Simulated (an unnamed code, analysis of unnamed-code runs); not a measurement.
# TiAl2O5 (Cmcm): V_O (site 2), q = +1, part 2 of 2

Aim: the structure, spin and electronic states of V_O (site 2) in TiAl2O5 (Cmcm) with charge +1. The model is a cell of 128 host atoms with 1 O taken out.

unnamed code; plane-wave PAW DFT, PBEsol; relaxation and single points of a defect supercell at fixed charge in a uniform background.

So far: The starting structure; Relaxing the atoms, PBEsol.

## Step 3: Single point on the relaxed structure

Level of this step: plane-wave PAW DFT, PBEsol; single point of a charged defect supercell on the structure relaxed with PBEsol (unnamed code).

This run also reports how far each state near the gap is spread, and the spin density at the nuclei.

qp1_M1.point/input.yaml reads:

```yaml
crystal:
  checkpoint: "../qp1_M1.relax_smeared.run"
  host: checkpoint
total_charge: 1
basis:
  ecutwfc: 420
  xc_grid: 2
hamiltonian:
  xc: pbesol
kpoints:
  mp_grid: { grid: [1, 1, 1] }
magnetization:
  spin_polarized: true
  initial_magnetization: 1
  spin_locking: { lock_magnetization: hard }
scf:
  occupations: { method: fermi_dirac, width: 0.01 }
  max_iter: 100
output:
  forces: true
  eigenvalues: true
  charged_corrections:
    epsilon: [4.04, 4.01, 4.42]
    static_epsilon: [10.47, 9.5, 23.16]
    defect_position: [0.546912, 0.687649, 0.433257]
  eigenstates: { localisation: true }
  populations: true
  efg: {}
  band_densities: [{ bands: [v1, v1] }, { bands: [c1, c1] }]
  write_density: true
  write_potential: true
  volumetric_format: npy
checkpoint:
  read: "../qp1_M1.relax_smeared.run"
  write: "../qp1_M1.point.run"
  compress: false
  write_wavefunctions: false
  write_every: 100000
```

Started as:

```bash
> dft run input.yaml --threads 4 --pin off --max-ram 7536MiB --backend cpu --events-out ev --progress --plain --runs-dir out
```

Numbers of over 12 decimals in the logs are rounded to 6 here.

Output:

```text
[...]
crystal.checkpoint: the structure is that of <dir>, a `relax` run, at its step 6: its result, under pbesol at a charge of 1 e; 127 atoms read, 0 with a starting moment; crystal.structure_sha256 for this input is
[...]
Crystal: 127 atoms, lattice volume = 1300.971 Å³
Basis set: ecut = 420 eV, 25385 PW (Γ), exchange–correlation on 200×144×144 points (8 copies of the dense FFT grid, shifted against one another)
Bands: 508, of which v1, the nominal top of the filled ones, is band 381 counted from 1 (380 counted from 0)
Symmetry: 1 space group operations
[...]
k-points: 1
[...]
Stability of the state it starts from, as read at its close in the collinear treatment: not read negative (Ritz values of 1 − χ₀K, real part plus size of imaginary part, from 1.2 to 1.3, by its mixing steps under no symmetry); [...]
Starting moments: Σ|m| = 1 μB on 127 of 127 sites; this step starts from the density that it was given
[...]
SCF iter   1: F=—  HF=-100870.697225 eV  |F-HF|=—  |Δ(HF+E_count)|=         —  Δρ=6.13e-7 (↑6.13e-7 ↓5.77e-7)  dr2=2.00e-8  dr2_m=2.51e-10  M=1.000 μB ∫|m|=1.067 μB  β_m=0.30  ethr=8.26e-12  ⟨swp⟩=4.5  Hψ=2537  notcnv=0
[...]
SCF iter   2: F=-100870.697225 eV  HF=-100870.697225 eV  |F-HF|=2.53e-9  |Δ(HF+E_count)|=  5.24e-10  Δρ=2.94e-7 (↑2.94e-7 ↓2.80e-7)  dr2=4.46e-9  dr2_m=1.51e-10  M=1.000 μB ∫|m|=1.067 μB  ethr=2.63e-12  ⟨swp⟩=6.5  Hψ=4455  notcnv=0
SCF 1 converged in 2 iterations: F = -100870.697225 eV  dr2 = 4.46e-9
[...]
SCF converged after 2 iterations
[...]
Magnetization: 1.0000 μB (381.0000 up, 380.0000 down)
Absolute magnetization: 1.0698 μB (∫|ρ↑−ρ↓|, with the PAW one-centre terms)
[...]
Per-site moments (μB) at R_I (Å): [(0.00112669, 0.754906), (0.000188273, 0.752530), (2.9780661190015464e-5, 0.756664), [... 124 left out ...]
Free energy (F): -100870.697225 eV
[...]
Internal energy: -100870.697225 eV  (E = F + TS)
E sigma→0 (E₀):  -100870.697225 eV
Fermi energy:    9.558174 (↑ 9.558787, ↓ 8.290989) eV
[...]
--- Forces (eV/Å), atoms counted from 1 ---
  atom   1  Ti     0.00166790     0.00020191     0.00059599
  atom   2  Ti     0.00036470     0.00012930    -0.00071355
  [... 51 atoms left out ...]
  atom  54  Al    -0.00138310    -0.00156071     0.00338726
  [... 2 atoms left out ...]
  atom  57  O     -0.00050015    -0.00223102    -0.00253764
  [... 3 atoms left out ...]
  atom  61  O     -0.00550934     0.00161140     0.00307556
  [... 19 atoms left out ...]
  atom  81  Ti    -0.00348649    -0.00360875    -0.00552281
  [... 3 atoms left out ...]
  atom  85  Al    -0.00136908    -0.00439411     0.00186169
  atom  86  Al    -0.00739215     0.00229721     0.00143868
  [... 2 atoms left out ...]
  atom  89  O      0.00351329     0.00240490    -0.00164298
  [... 2 atoms left out ...]
  atom  92  O      0.00635982     0.00176543     0.00085208
  [... 1 atom left out ...]
  atom  94  O      0.00297765     0.00009576    -0.00100326
  atom  95  O     -0.00015048     0.00073583    -0.00352496
  [... 32 atoms left out ...]
  max |Σ_I F_I| component: 2.44e-5 eV/Å
--- PAW observables at the nuclei: V_zz in 10²¹ V/m², potentials from the cell's mean, atoms counted from 1 ---
  [... 106 lines on atoms farther from the defect left out ...]
  atom  54  Al V_zz =    -1.960190   η = 0.9673   by run symmetry: allowed
            electrostatic potential = -1229.659955 V   contact ρ = 10037.727152 e/Å³   contact ρ_s (e/Å³): all electrons +0.521893, valence +0.532004
  [... 4 lines on atoms farther from the defect left out ...]
  atom  57  O  V_zz =    +3.136404   η = 0.9521   by run symmetry: allowed
[...]
atom  61  O  V_zz =    -3.159234   η = 0.6477   by run symmetry: allowed
[...]
atom  81  Ti V_zz =    -3.558779   η = 0.3099   by run symmetry: allowed
[...]
atom  85  Al V_zz =    +1.512017   η = 0.9241   by run symmetry: allowed
[...]
atom  86  Al V_zz =    -1.903701   η = 0.9604   by run symmetry: allowed
[...]
atom  89  O  V_zz =    +3.164042   η = 0.9360   by run symmetry: allowed
[...]
atom  92  O  V_zz =    -3.153773   η = 0.6419   by run symmetry: allowed
[...]
atom  94  O  V_zz =    +2.266855   η = 0.7071   by run symmetry: allowed
[...]
atom  95  O  V_zz =    +0.870040   η = 0.6921   by run symmetry: allowed
[...]
F Makov-Payne    = n/a  (the rows are of the electrons' constant alone; dft place-levels tells what screens the charge)
[...]
--- Band table (eV) ---
[...]
--- Löwdin populations: 127 sites ---
  site symbol       q [e]    m [muB]
     0     Ti     10.5664     0.0018
     1     Ti     10.5684     0.0004
  [... 51 atoms left out ...]
    53     Al      1.8598     0.1542
  [... 2 atoms left out ...]
    56      O      6.7835     0.0229
  [... 3 atoms left out ...]
    60      O      6.6638     0.0090
  [... 19 atoms left out ...]
    80     Ti     10.6358     0.1895
  [... 3 atoms left out ...]
    84     Al      1.7897     0.0515
    85     Al      1.8654     0.1617
  [... 2 atoms left out ...]
    88      O      6.7830     0.0236
  [... 2 atoms left out ...]
    91      O      6.6635     0.0104
  [... 1 atom left out ...]
    93      O      6.6677     0.0172
    94      O      6.6703    -0.0010
  [... 32 atoms left out ...]
  spilling = 0.006233 (of n_electrons = 761.000000)
--- Band densities, each state counted as filled ---
  window                                       electrons  max residual (eV)  cut levels
  bands: [v1, v1]                    1.000000 + 1.000000             2.4e-5           0
  bands: [c1, c1]                    1.000000 + 1.000000             3.8e-5           0
```

It took 44 s on 4 threads of Intel Xeon Platinum 8259CL at 2.50GHz (Skylake/Cascade Lake), shared host; peak memory 3.6 GiB.

From eigenstates.tsv, first k-point; energies on the run's zero. The participation number counts the atoms that a state is spread over, of 127; bands count from 0.

```
spin  band  energy (eV)  occupation  participation  largest share on  share
down   374        6.372        1.00           43.2               O75   0.05
down   375        6.410        1.00           41.6                O8   0.04
down   376        6.436        1.00           45.5               O11   0.04
down   377        6.492        1.00           54.1               O44   0.05
down   378        6.524        1.00           43.3              O106   0.05
down   379        6.760        1.00           61.0               O11   0.03
down   380        9.822        0.00           24.2              Ti50   0.07
down   381        9.924        0.00           21.4              Ti81   0.11
down   382       10.032        0.00           20.8              Ti82   0.11
down   383       10.040        0.00           24.9              Ti50   0.07
down   384       10.058        0.00           19.3              Ti49   0.13
  up   375        6.409        1.00           41.5                O8   0.04
  up   376        6.435        1.00           45.2               O11   0.04
  up   377        6.490        1.00           53.3               O44   0.05
  up   378        6.523        1.00           43.0              O106   0.05
  up   379        6.759        1.00           60.5               O11   0.03
  up   380        9.316        1.00           14.1              Ti81   0.16
  up   381        9.802        0.00           24.4              Ti50   0.07
  up   382       10.004        0.00           16.0              Ti50   0.14
  up   383       10.015        0.00           19.8              Ti50   0.11
  up   384       10.028        0.00           21.8              Ti49   0.10
  up   385       10.054        0.00           16.3              Ti33   0.12
```

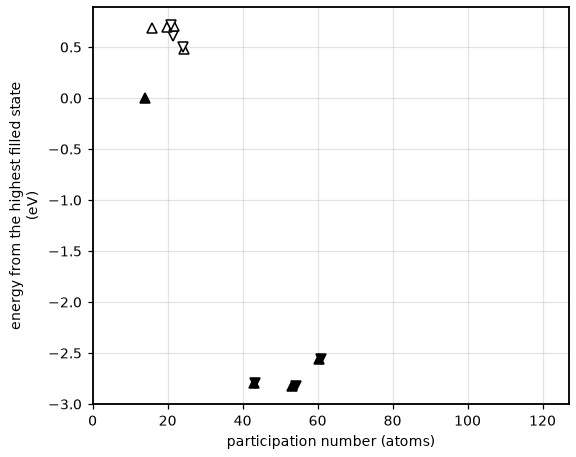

States next to the filling edge at the first k-point: energy against spread. Filled marks are occupied, open marks empty; triangles up and down are the spins.

Under PBEsol at the zone centre alone, the highest filled state is spin up, spread over 14 of 127 atoms, and the lowest empty one, 0.49 eV above it, is spin up, spread over 24 of 127 atoms.

Löwdin populations of the atoms near the centre, and their excess over far atoms of the same element, which can also hold differences between inequivalent host sites (the log counts sites from 0):

```
atom  distance from the centre (Å)  electrons  excess
Al86                          1.98      1.865   0.091
Al54                          1.98      1.860   0.085
Al85                          2.16      1.790   0.015
Ti81                          2.18     10.636   0.070
 O57                          2.35      6.784   0.070
 O89                          2.36      6.783   0.069
 O61                          2.44      6.664  -0.050
 O92                          2.45      6.663  -0.050
```

The largest moments in the atoms' spheres: Ti81 0.08, Ti112 0.02, Ti82 0.02, Ti49 0.02, Ti50 0.02, Ti65 0.02 μB.

Isotropic hyperfine couplings from the contact spin densities (Fermi contact term with core polarisation, no dipolar part), the largest:

```
atom  isotope  distance from the centre (Å)  contact spin density (e/Å³)  A (MHz)
Al86     27Al                          1.98                        0.583    100.8
Al54     27Al                          1.98                        0.522     90.1
 O57      17O                          2.35                        0.316    -28.4
 O89      17O                          2.36                        0.309    -27.8
 O92      17O                          2.45                        0.261    -23.4
 O61      17O                          2.44                        0.241    -21.6
 O90      17O                          3.97                        0.217    -19.5
Al68     27Al                          5.62                        0.111     19.1
Al70     27Al                          4.25                       0.0914     15.8
 O79      17O                          2.85                        0.126    -11.3
```

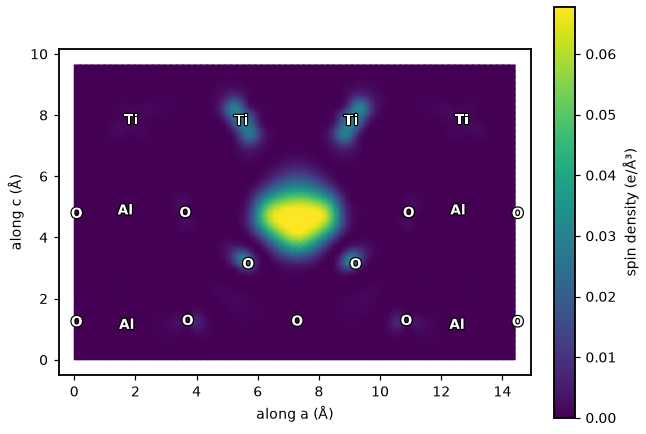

Spin density in the ac plane at fractional y = 0.688, through the centre, with atoms of Ti and Al and O within 0.45 Å of it.

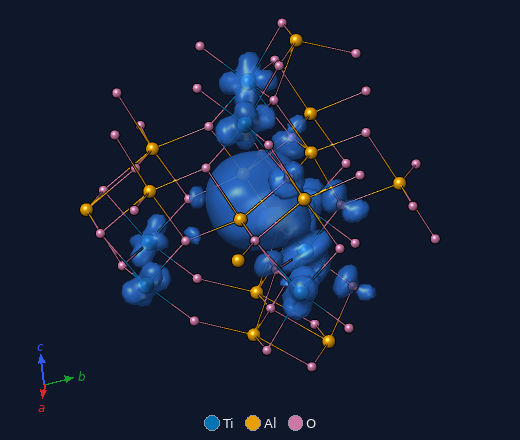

Surface of spin density = 0.0089 e/Å³, which holds about 70 % of the integral of its size. Atoms within 5.5 Å of the centre are drawn.

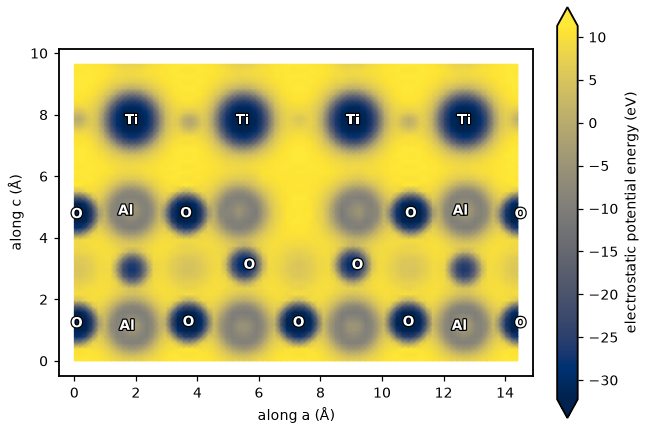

Electrostatic potential energy in the ac plane at fractional y = 0.688, through the centre, with atoms of Ti and Al and O within 0.45 Å of it. With pseudopotentials it is smooth inside the atoms' cores, unlike the true potential.

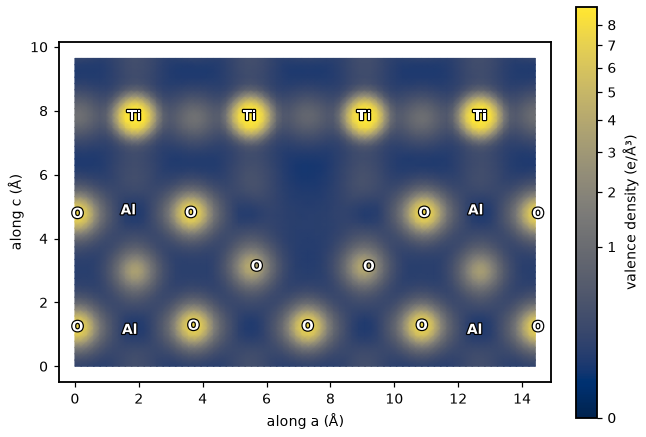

Valence density in the ac plane at fractional y = 0.688, through the centre, with atoms of Ti and Al and O within 0.45 Å of it. It is the smooth field of the valence electrons, not physical close to the nuclei. The colour scale is stretched toward low values.

From the caveats of place-levels on the PBEsol run of this state at the zone centre alone, each cut to its opening words:

- charge +1 (1 μB): it parts from the run at its places by a charge that spreads by about 2 Å along one vector (1.7 Å or more is wide), by the spins about the atoms, where the [...]
- charge +1 (1 μB): its only k-point is the zone centre, where a defect's energies can be off by tenths of an eV or more
- charge +1 (1 μB): flagged: stability check not made

## Step 4: Results

```yaml
charge: +1
total_moment: 1.00 μB, locked in the input
energy_gained_in_the_first_finished_relaxation_of_this_state_as_set_up: 2.01 eV, from the randomly displaced start
largest_displacement_from_the_ideal_sites: 0.16 Å
atoms_nearest_to_the_centre: Al 1.98, Al 1.98, Al 2.16, Ti 2.18, O 2.35, O 2.36 Å
correction_by_place_levels_image_charge_and_alignment_pbesol: 0.06 eV
highest_filled_state_at_the_first_k_point: spin up, spread over 14 of 127 atoms
lowest_empty_state_at_the_first_k_point: 0.49 eV above it, spin up, spread over 24 of 127 atoms
largest_contact_hyperfine_coupling: 101 MHz (27Al, Al86)
```

In words: At charge +1 the cell relaxes by 2.01 eV from its start (a figure that depends in part on that start) in its first finished relaxation; after the last one (PBEsol) atoms stand up to 0.16 Å from the ideal sites; at the first k-point the highest filled state is spread over 14 of 127 atoms and the lowest empty one lies 0.49 eV above it. place-levels (PBEsol) holds charge +1 at 1 μB, and puts (+1/0) at 2.75 eV above the valence top, with a gap of 3.02 eV. The energy fell by 2.007 eV from the randomly displaced start; against the sites as typed, Al85 ends farthest off, by 0.16 Å. Against a neutral run at the same places, place-levels reads the difference in charge as wide (2.01 Å where it is widest against the cell, wide from 1.67 Å); the carrier so read can be that of either run. Keep in mind: sampling at the zone centre alone can move energies of charged and open-shell states by tenths of an eV or more in cells of this size; PBEsol makes the gap too small and tends to spread out bound carriers.

[Logs are printed without paths, hosts, clocks, repeated set-up lines and the standing remarks that a program may print on its own settings, such as how far it seeks lower states.]

[Hosts, paths, dates, database ids (printed as entryN), source tags and the programs' standing remarks are cut or masked in the printed files.]

[A defect's name tells the site on which it was built; relaxed atoms can leave that site.]

[For some hosts the program warned that the k-mesh of the response run may be too coarse for force constants and the static dielectric constant; such warnings are not shown here.]
